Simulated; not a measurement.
# Cost against accuracy in the optics of C, part 2 of 2

Aim: to see which settings the spectrum of C depends on, and what each costs.

DFT, PBE, plane-wave PAW, default files, scalar-relativistic, independent-particle optical response without local fields.

So far. Step 5 (Functional r2SCAN): ε∞ goes from 5.96 to 5.72, the least direct gap goes from 5.59 to 5.88 eV, the onset goes from 5.59 to 5.88 eV and the main peak goes from 11.1 to 11.7 eV, at 1.4 times the base run's time. Step 6 (Functional LDA): ε∞ goes from 5.96 to 5.99, the least direct gap goes from 5.59 to 5.54 eV, the onset goes from 5.59 to 5.54 eV and the main peak goes from 11.1 to 11.0 eV, at about the same cost.

In doubt: masses and optical values from hybrid runs of this build are listed as unsure, which bears on optical spectra.

## 7. Functional PBEsol

Another local or semilocal functional on the same cell shows how much of the result is the choice of functional.

This step: DFT, PBEsol, plane-wave PAW, default files, scalar-relativistic, independent-particle optical response without local fields.

File input.yaml:

```yaml
crystal:
  lattice:
    - [0.0, 1.78337, 1.78337]
    - [1.78337, 0.0, 1.78337]
    - [1.78337, 1.78337, 0.0]
  atoms:
    - { symbol: C, position: [0.75, 0.75, 0.75] }
    - { symbol: C, position: [0.5, 0.5, 0.5] }
kpoints:
  mp_grid: { grid: [11, 11, 11] }
scf:
  occupations: { method: fixed }
hamiltonian:
  xc: pbesol
  pseudopotentials: { kind: paw }
output:
  optics:
    e_range: [0, 20]
    de: 0.05
    sigma: 0.1
    nscf_kmesh: { grid: [14, 14, 14] }
    bands: { spectra_wanted_up_to: 20 }
```

Started as:

```console
$ dft run input.yaml --threads 4 --pin off --max-ram 8192MiB --backend cpu --events-out ev --progress --plain --runs-dir out
```

Numbers of over 12 decimals in the logs are rounded to 6 here.

The log of the run:

```text
[...]
Crystal: 2 atoms, lattice volume = 11.344 Å³
Basis set: ecut = 420 eV, 229 PW (Γ)
Bands: 8, of which v1, the nominal top of the filled ones, is band 4 counted from 1 (3 counted from 0)
[...]
k-points: 56 of 1331
[...]
SCF 1 converged in 6 iterations: F = -493.334024 eV  dr2 = 4.29e-14
[...]
SCF converged after 6 iterations
Free energy (F): -493.334024 eV
[...]
Fermi energy:    13.290107 eV
[...]
(head of the table of spectra)
# eps_inf(xx yy zz) = 6.038586 6.038586 6.038586
# eps_inf_bands = all
# eps_inf_summed_bands(xx yy zz) = 6.009188 6.009188 6.009188
# eps_inf_completed(xx yy zz) = 6.038586 6.038586 6.038586
# k_sum = mesh_cells
# eps2_relative_error = 0.0013
# eps_inf_relative_error = 0.0041
# f_sum_n_eff(xx yy zz) = 6.922222 6.922222 6.922222 of n_electrons = 8.000000
# f_sum_n_eff_momentum_only(xx yy zz) = 7.627863 7.627863 7.627863
# n_bands = 13
# n_bands_set_by = photon_energy
# valid_up_to_ev = 26.895577
# evaluated_top_ev = 60.400000
# all_electron_strengths = true
# band_completion = completed
# lanczos_steps = 4
# wanted_up_to_ev = 20.000000
# change_inside_cells = 0.0003 (estimated)
```

Run time: 2 s. Hardware: 4 threads of Arm Neoverse V2, shared host; peak memory 0.47 GiB; 6.6 s of CPU time.

This step gave:

```
electronic dielectric constant ε∞, mean over x, y and z (by symmetry where fewer were run) : 6.039
absorption onset, first axis (α over 10⁴ cm⁻¹, or the direct gap if that lies higher)      : 5.540 eV
main peak of Im epsilon, first axis                                                        : 11.00 eV
least direct gap on the mesh                                                               : 5.540 eV
spectra valid up to                                                                        : 26.90 eV
electrons in the f-sum                                                                     : 6.922
```

The Im ε has structure finer than the step of the table below, so its rows give means over 1 eV, whole bins alone (the curve runs from 0 to 20 eV). Peaks (eV: height): base run 11.1: 33.9; functional PBEsol 11.0: 33.8.

The runs together. Table of Im ε by photon energy; means over each step:

| photon energy (eV) | base run | functional PBEsol |
| --- | --- | --- |
| 4 | 0 | 0 |
| 5 | 0.00174 | 0.00774 |
| 6 | 1.68 | 1.84 |
| 7 | 3.10 | 3.18 |
| 8 | 4.01 | 4.10 |
| 9 | 5.26 | 5.41 |
| 10 | 7.73 | 8.15 |
| 11 | 20.7 | 21.6 |
| 12 | 12.3 | 11.7 |
| 13 | 7.30 | 7.18 |
| 14 | 5.64 | 5.61 |
| 15 | 4.40 | 4.33 |
| 16 | 3.34 | 3.29 |
| 17 | 2.44 | 2.41 |
| 18 | 1.81 | 1.78 |
| 19 | 1.32 | 1.30 |

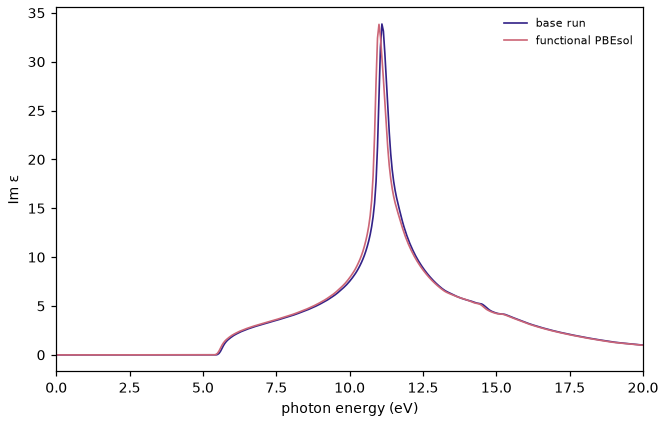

Im ε against photon energy.

ε∞ goes from 5.96 to 6.04, the least direct gap goes from 5.59 to 5.54 eV, the onset goes from 5.59 to 5.54 eV and the main peak goes from 11.1 to 11.0 eV, at about the same cost.

## 8. Cost and result

Times are for 4 threads of Arm Neoverse V2, shared host. The runs compared:

| no. | run | electronic dielectric constant ε∞, mean over x, y and z (by symmetry where fewer were run) | least direct gap on the mesh (eV) | time | memory (GiB) |
| --- | --- | --- | --- | --- | --- |
| 1 | spectrum | 5.957 | 5.594 | 2 s | 0.47 |
| 2 | base functional on a coarse mesh, 11×11×11 (k not converged) | 5.947 | 5.594 | 0.54 s | 0.23 |
| 3 | hybrid HSE06 (k not converged) | 5.140 | 6.977 | 4.1 min | 0.52 |
| 4 | functional r2SCAN | 5.718 | 5.880 | 2.7 s | 0.52 |
| 5 | functional LDA | 5.988 | 5.539 | 1.9 s | 0.47 |
| 6 | functional PBEsol | 6.039 | 5.540 | 2 s | 0.47 |

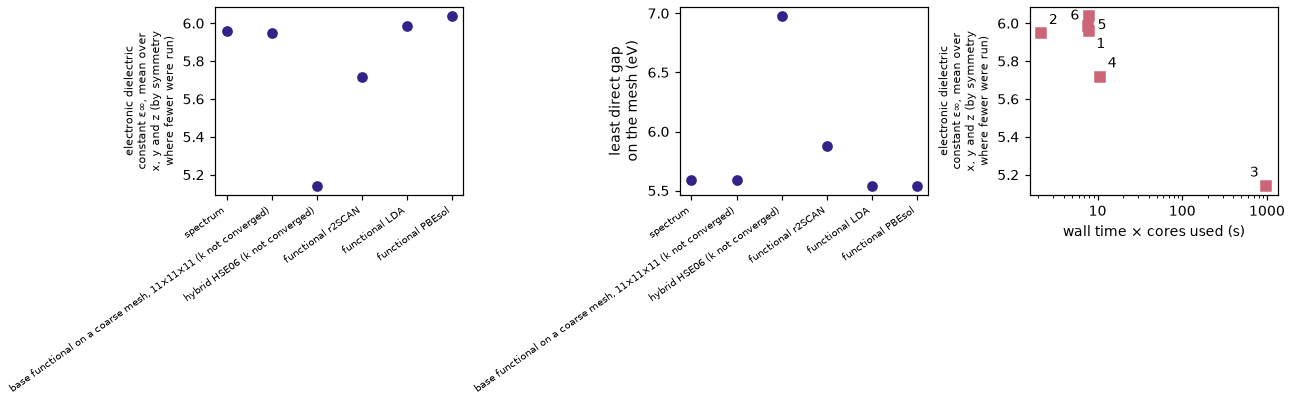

The series as plots; the last panel sets the first result against cost, with the runs numbered as in the table.

## 9. What came out

```yaml
electronic_dielectric_constant_eps_infinity_mean_over_x_y_and_z_by_symmetry_where_fewer_were_run_independent_particles: 5.96
absorption_onset_first_axis_alpha_over_1e4_cm_minus1_or_the_direct_gap_if_that_lies_higher: 5.59 eV
main_peak_of_im_epsilon_first_axis: 11.1 eV
```

ε∞ moves most in “hybrid HSE06, against base functional on a coarse mesh, 11×11×11” (-14 %), “functional r2SCAN” (-4 %) and “functional PBEsol” (+1 %). It changes by under 1 % in “functional LDA”. Lines 0.1 eV wide carry a tail of absorption under the direct gap, past the threshold already at 5.53 eV. Across the runs of step 8 the electronic dielectric constant ε∞, mean over x, y and z (by symmetry where fewer were run) runs from 5.14 (hybrid HSE06 (k not converged)) to 6.04 (functional PBEsol), while the wall time spans a factor of 456. Excitons and phonon-assisted transitions are missing, and so are local fields; PBE gaps are as a rule too small, which pulls the onset down and ε∞ up. In the base run ε includes the program's bounded estimate of what the bands above those summed add.

[Logs are printed without paths, hosts, clocks, repeated set-up lines and the standing remarks that a program may print on its own settings, such as how far it seeks lower states.]

[Hosts, paths, dates, database ids (printed as entryN), source tags and the programs' standing remarks are cut or masked in the printed files.]
